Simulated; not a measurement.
# LaAgSb2 (charge −0.5): single-point calculation

The run: single-point calculation of LaAgSb2 (8 atoms in the cell, total charge −0.5). Method and program: DFT PBE, scalar-relativistic, plane waves, PAW, no spin polarisation.

The structure derives from an entry of the Crystallography Open Database. Figures and captions count atoms from 1; the log counts them from 0 in places.

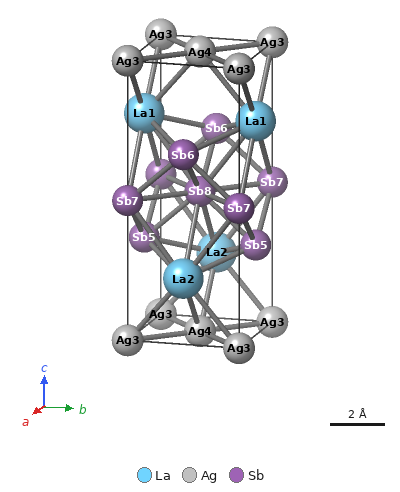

Fig. 1: The input geometry (ball-and-stick view of the cell of the calculation, seen slightly off an axis; atoms are numbered from 1 in the order of the input). Near neighbours in the crystal (not all of them lie inside the picture): La has 4 Ag at 3.34 Å and 8 Sb at 3.22 to 3.60 Å; Ag has 4 Ag at 3.08 Å and 4 La at 3.34 Å; Sb has 4 La at 3.22 Å and 4 Sb at 2.90 Å; Sb has 4 La at 3.60 Å and 8 Sb at 2.90 to 3.08 Å.

The input:
```yaml
crystal:
  lattice:
    - [4.359, 0.0, 0.0]
    - [0.0, 4.359, 0.0]
    - [0.0, 0.0, 10.787]
  atoms:
    - { symbol: La, position: [0.5, 0.0, 0.7651] }
    - { symbol: La, position: [0.0, 0.5, 0.2349] }
    - { symbol: Ag, position: [0.0, 0.0, 0.0] }
    - { symbol: Ag, position: [0.5, 0.5, 0.0] }
    - { symbol: Sb, position: [0.5, 0.0, 0.322] }
    - { symbol: Sb, position: [0.0, 0.5, 0.678] }
    - { symbol: Sb, position: [0.0, 0.0, 0.5] }
    - { symbol: Sb, position: [0.5, 0.5, 0.5] }
total_charge: -0.5
basis:
  ecutwfc: 420
  fft_grid_basis: typed
kpoints:
  mp_grid: { grid: [8, 8, 4] }
hamiltonian:
  xc: pbe
scf:
  occupations: { method: gaussian, width: 0.05 }
output:
  forces: true
  stress: true
  eigenvalues: true
  bader: true
  write_density: true
  volumetric_format: npy
```

Run on 2 threads of Intel Xeon (Granite Rapids), 64 GiB of memory available, shared host.

Launch command:
```bash
dft run input.yaml --threads 2 --pin off --max-ram 5120MiB --backend cpu --events-out ev --progress --plain --runs-dir out
```

Log:
```
Engine: dft, x86_64-unknown-linux-gnu
Pseudopotentials: kind: paw
Pseudopotential: La, paw, valence charge 11, recommended cutoff 420 eV (normal), La.paw
Pseudopotential: Ag, paw, valence charge 19, recommended cutoff 420 eV (normal), Ag.paw
Pseudopotential: Sb, paw, valence charge 15, recommended cutoff 420 eV (normal), Sb.paw
Functional definition: PBE
  parameter kappa = 0.804
  parameter beta = 0.06672455060314922
  exchange = pbe_x(kappa = kappa, mu = beta*pi^2/3)
  correlation = pbe_c(beta = beta)
Crystal: 8 atoms, lattice volume = 204.963 Å³
Basis set: ecut = 420 eV, 4021 PW (Γ), exchange–correlation on 60×60×150 points (8 copies of the dense FFT grid, shifted against one another)
Bands: 73, of which v1, the nominal top of the filled ones, is band 60 counted from 1 (59 counted from 0)
Symmetry: 16 space group operations
Space group: P4/nmm (ITA 129), of the structure as read, at distance tolerance 5.9e-5 Å
k-points: 45 of 256
Non-local potential: La, projectors of the file, l = 0: 3, l = 1: 2, l = 2: 2, l = 3: 3
Non-local potential: Ag, projectors of the file, l = 0: 3, l = 1: 2, l = 2: 2, l = 3: 1
Non-local potential: Sb, projectors of the file, l = 0: 2, l = 1: 2, l = 2: 2, l = 3: 2
PAW form: soft (Blöchl's): semilocal exchange-correlation on the pseudo side does not see the compensation charge
PAW one-centre angular grid: La, 590 points (default); XC on 64 Gauss nodes
PAW one-centre angular grid: Ag, 590 points (default); XC on 64 Gauss nodes
PAW one-centre angular grid: Sb, 590 points (default); XC on 64 Gauss nodes
Initial density: superposition of atomic densities (neutral atoms scaled as one to the charged cell's electrons: chi_scale 0, normalization atom), corrected by the library's trained network
Initial wavefunctions: pseudopotential atomic-orbital guess
Functional: x = pbe(κ = 0.804, μ = 0.2195149727645171), c = pbe(β = 0.06672455060314922)
SCF iter   1: F=—  HF=-53612.581926 eV  |F-HF|=—  |Δ(HF+E_count)|=         —  Δρ=1.99e-2  dr2=1.10e0  ethr=1.77e-3  ⟨swp⟩=6.7  Hψ=12552  notcnv=0  defer=9
preconditioner: auto → Kerker (q_TF=auto, 2.497 Å⁻¹)  [metal: Δε(μ)=0.020 eV  Ē_g=8.190 eV  σ=0.050 eV  W_gap=0.23  n_scr=56 (ndim 8)  ℏωp=20.2 eV  f_vac=0.000  D(μ)=5.19/eV (n_scr^D=38)]
SCF iter   2: F=—  HF=-53612.342632 eV  |F-HF|=—  |Δ(HF+E_count)|=   2.39e-1  Δρ=5.26e-3  dr2=9.64e-2  ethr=9.12e-4  ⟨swp⟩=2.6  Hψ=4882  notcnv=0  defer=353
SCF iter   3: F=—  HF=-53612.325458 eV  |F-HF|=—  |Δ(HF+E_count)|=   1.72e-2  Δρ=2.65e-3  dr2=3.15e-2  ethr=8.00e-5  ⟨swp⟩=2.0  Hψ=5740  notcnv=0  defer=353
SCF iter   4: F=—  HF=-53612.317670 eV  |F-HF|=—  |Δ(HF+E_count)|=   7.79e-3  Δρ=6.84e-4  dr2=2.59e-3  ethr=2.61e-5  ⟨swp⟩=2.1  Hψ=4399  notcnv=0  defer=353
SCF iter   5: F=—  HF=-53612.317108 eV  |F-HF|=—  |Δ(HF+E_count)|=   5.63e-4  Δρ=3.02e-4  dr2=7.06e-4  ethr=2.15e-6  ⟨swp⟩=2.1  Hψ=5270  notcnv=0  defer=353
SCF iter   6: F=—  HF=-53612.317060 eV  |F-HF|=—  |Δ(HF+E_count)|=   4.77e-5  Δρ=1.31e-4  dr2=1.30e-4  ethr=5.86e-7  ⟨swp⟩=2.1  Hψ=4469  notcnv=0  defer=353
SCF iter   7: F=—  HF=-53612.317036 eV  |F-HF|=—  |Δ(HF+E_count)|=   2.36e-5  Δρ=3.71e-5  dr2=3.45e-6  ethr=1.08e-7  ⟨swp⟩=2.0  Hψ=4877  notcnv=0  defer=353
SCF iter   8: F=—  HF=-53612.316938 eV  |F-HF|=—  |Δ(HF+E_count)|=   9.88e-5  Δρ=6.97e-6  dr2=1.45e-7  ethr=2.86e-9  ⟨swp⟩=2.3  Hψ=5822  notcnv=0  defer=353
SCF iter   9: F=-53612.316938 eV  HF=-53612.316938 eV  |F-HF|=5.94e-9  |Δ(HF+E_count)|=   1.23e-8  Δρ=2.32e-6  dr2=2.25e-8  ethr=8.30e-11  ⟨swp⟩=12.5  Hψ=17319  notcnv=0
SCF 1 converged in 9 iterations: F = -53612.316938 eV  dr2 = 2.25e-8
  greatest PAW one-centre occupation: 1.000 electrons in one spin orbital (limit 2), on the Ag atom at site 3 (counted from 0), in its partial waves of l = 0
SCF converged after 9 iterations
Free energy (F): -53612.316938 eV
Harris-Foulkes:  -53612.316938 eV  (|F-HF|=5.94e-9)
Internal energy: -53612.309720 eV  (E = F + TS)
E sigma→0 (E₀):  -53612.313329 eV
Entropy (-TS):   -0.007218 eV (-0.902 meV/atom)
Fermi energy:    13.137533 eV
--- Per-component energies (eV) ---
  E_band       = -1159.904678
  E_kinetic    = 2293.723589
  E_local      = -12679.356020  (includes V_loc(G=0)·N_el)
  E_nonlocal   = 1805.160072
  E_hartree    = 5760.860490
  E_xc         = -1214.947953
  E_vxc        = -1166.892684  (∫ρ·V_xc dr)
  E_paw        = -36942.481698  (= ΣΔE_a)
  E_vpaw       = -2934.264280  (= ΣTr[D̂ρ^β])
  E_aug_tail   = 0.000612  (compensation charges beyond the density's cutoff)
  E_ewald      = -12635.268811
  E_smearing   = -0.007218  (= −TS)
  E_closure    = -0.000000  (closes the sum)
  E_deformation_potential = -9.619028  (in the stress; not in F)
  Σ components = -53612.316938   (vs F -53612.316938, Δ=0.00e0)
--- Forces (eV/Å), atoms counted from 1 ---
  atom   1  La     0.00000000     0.00000000     0.21717156
  atom   2  La     0.00000000     0.00000000    -0.21717156
  atom   3  Ag     0.00000000     0.00000000     0.00000000
  atom   4  Ag     0.00000000     0.00000000    -0.00000000
  atom   5  Sb    -0.00000000     0.00000000    -4.32312177
  atom   6  Sb    -0.00000000     0.00000000     4.32312177
  atom   7  Sb     0.00000000     0.00000000    -0.00000000
  atom   8  Sb     0.00000000     0.00000000     0.00000000
  max |Σ_I F_I| component: 1.67e-16 eV/Å
--- Stress (GPa, compression-positive) ---
       10.283774       0.000000       0.000000
        0.000000      10.283774       0.000000
        0.000000       0.000000      10.403272
  P = ⅓ Tr σ = 10.3236 GPa (103.236 kbar)
--- Band table (eV; the first three rows and the last of 45) ---
  k-point 0: bands = ["-78.6484", "-78.6442", "-42.1769", "-42.1706", "-42.1106", "-42.1106", "-42.0752", "-42.0752", "-19.5829", "-19.5820", "-16.4650", "-16.3963", "-16.3830", "-16.3830", "-16.3706", "-16.3143", "-16.3143", "-16.2733", "-16.2718", "-16.1874", "-15.8121", "-15.8105", "-15.7946", "-15.7946", "-15.7785", "-15.7785", "-15.7482", "-15.7439", "-15.7310", "-15.7274", "-3.5941", "-3.4731", "-3.2815", "-3.2815", "-3.2791", "-3.2791", "-0.6148", "2.5640", "5.3593", "5.9518", "7.9441", "7.9441", "8.1076", "8.1615", "8.1673", "8.6130", "8.6130", "9.0812", "9.3085", "9.3085", "9.3957", "9.4843", "9.7293", "10.1800", "11.1189", "11.4005", "11.4005", "11.8269", "13.2078", "13.6501", "13.8985", "13.8985", "14.2966", "14.6104", "14.6104", "14.6935", "14.6935", "14.7759", "14.9764", "15.0002", "15.0239", "15.1108", "15.3138"]
  k-point 1: bands = ["-78.6484", "-78.6442", "-42.1769", "-42.1706", "-42.1106", "-42.1106", "-42.0752", "-42.0752", "-19.5828", "-19.5821", "-16.4650", "-16.3963", "-16.3830", "-16.3830", "-16.3706", "-16.3143", "-16.3143", "-16.2733", "-16.2718", "-16.1874", "-15.8121", "-15.8105", "-15.7946", "-15.7946", "-15.7785", "-15.7785", "-15.7482", "-15.7439", "-15.7310", "-15.7274", "-3.5869", "-3.4811", "-3.2825", "-3.2825", "-3.2781", "-3.2781", "-0.6120", "2.5555", "5.3804", "5.9522", "7.9415", "7.9415", "8.1023", "8.1615", "8.1973", "8.6215", "8.6215", "8.9254", "9.0697", "9.2998", "9.2998", "9.7294", "10.0264", "10.1800", "11.1769", "11.4113", "11.4113", "11.9224", "13.0859", "13.1280", "13.8814", "13.8814", "14.3469", "14.3783", "14.3783", "14.8920", "14.8920", "14.9727", "14.9764", "15.0090", "15.0241", "15.1124", "15.2779"]
  k-point 2: bands = ["-78.6484", "-78.6442", "-42.1769", "-42.1706", "-42.1106", "-42.1106", "-42.0752", "-42.0752", "-19.5826", "-19.5823", "-16.4650", "-16.3964", "-16.3830", "-16.3830", "-16.3706", "-16.3143", "-16.3143", "-16.2733", "-16.2718", "-16.1874", "-15.8121", "-15.8105", "-15.7946", "-15.7946", "-15.7785", "-15.7785", "-15.7482", "-15.7439", "-15.7311", "-15.7274", "-3.5785", "-3.4904", "-3.2832", "-3.2832", "-3.2774", "-3.2774", "-0.6091", "2.5471", "5.4017", "5.9526", "7.9389", "7.9389", "8.0970", "8.1615", "8.2398", "8.6302", "8.6302", "8.7058", "9.0584", "9.2909", "9.2909", "9.7295", "10.1800", "10.3127", "11.2392", "11.4223", "11.4223", "12.2925", "12.4177", "12.9687", "13.8646", "13.8646", "14.2700", "14.2700", "14.3879", "14.9596", "14.9596", "14.9764", "15.0179", "15.0242", "15.0708", "15.1257", "15.2632"]
  k-point 44: bands = ["-78.6463", "-78.6463", "-42.1737", "-42.1737", "-42.1139", "-42.1139", "-42.0723", "-42.0723", "-19.5609", "-19.5609", "-16.3961", "-16.3961", "-16.3635", "-16.3635", "-16.3359", "-16.3359", "-16.3053", "-16.3053", "-16.2486", "-16.2486", "-15.8189", "-15.8189", "-15.8115", "-15.8115", "-15.7960", "-15.7960", "-15.7409", "-15.7409", "-15.7128", "-15.7128", "-3.5102", "-3.5102", "-3.5060", "-3.5060", "-3.3911", "-3.3911", "2.7703", "2.7703", "2.8112", "2.8112", "7.5028", "7.5028", "8.1423", "8.1423", "8.4130", "8.4130", "8.5121", "8.5121", "9.1436", "9.1436", "9.2151", "9.2151", "9.3819", "9.3819", "12.5201", "12.5201", "12.6313", "12.6313", "12.8825", "12.8825", "13.3476", "13.3476", "14.1823", "14.1823", "14.7631", "14.7631", "15.1394", "15.1394", "15.1554", "15.1554", "15.1812", "15.1812", "15.1920"]
--- Bader charges: 8 sites ---
  site symbol  charge [e]  shift [e]
     0     La      1.2183     0.0000
     1     La      1.2183     0.0000
     2     Ag     -0.5016     0.0000
     3     Ag     -0.5016     0.0000
     4     Sb     -0.7838     0.0000
     5     Sb     -0.7838     0.0000
     6     Sb     -0.1829     0.0000
     7     Sb     -0.1829     0.0000
  estimated error of the sums over rays = 6.9e-4 e
```

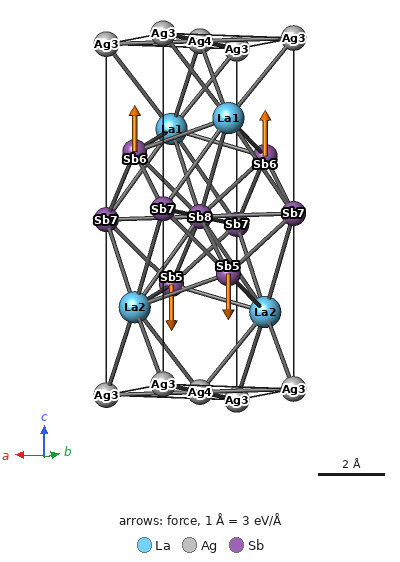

Fig. 2: Forces on the atoms as orange arrows (ball-and-stick view of the cell of the calculation, seen at an oblique angle; atoms are numbered from 1 in the order of the input); the smallest are left out. The largest act on Sb5, Sb6 (4.32 eV/Å). The geometry is not a stationary point of this energy.

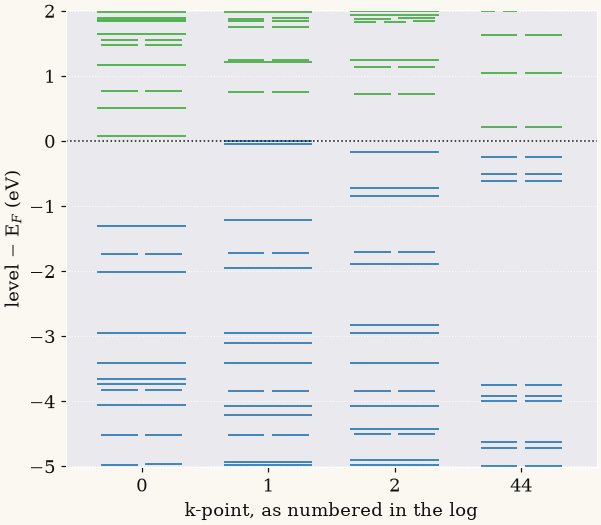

Fig. 3: Kohn–Sham levels near the Fermi level (dotted) at the few k-points that the log prints; levels within 0.02 eV of each other stand side by side. The system is metallic on the full mesh.

Summary:

| quantity | value |
| --- | --- |
| outcome | converged |
| space group (tolerance 0.01 Å) | P4/nmm (129) |
| electrons treated | 120.500 |
| free energy | −53612.3169 eV |
| Fermi energy | 13.138 eV |
| gap on the k-point mesh | none (metallic) |
| pressure | 10.32 GPa |
| largest force (length of the vector) | 4.323 eV/Å |
| wall time | 25 s (CPU time 49 s) |
| peak memory | 0.88 GiB |
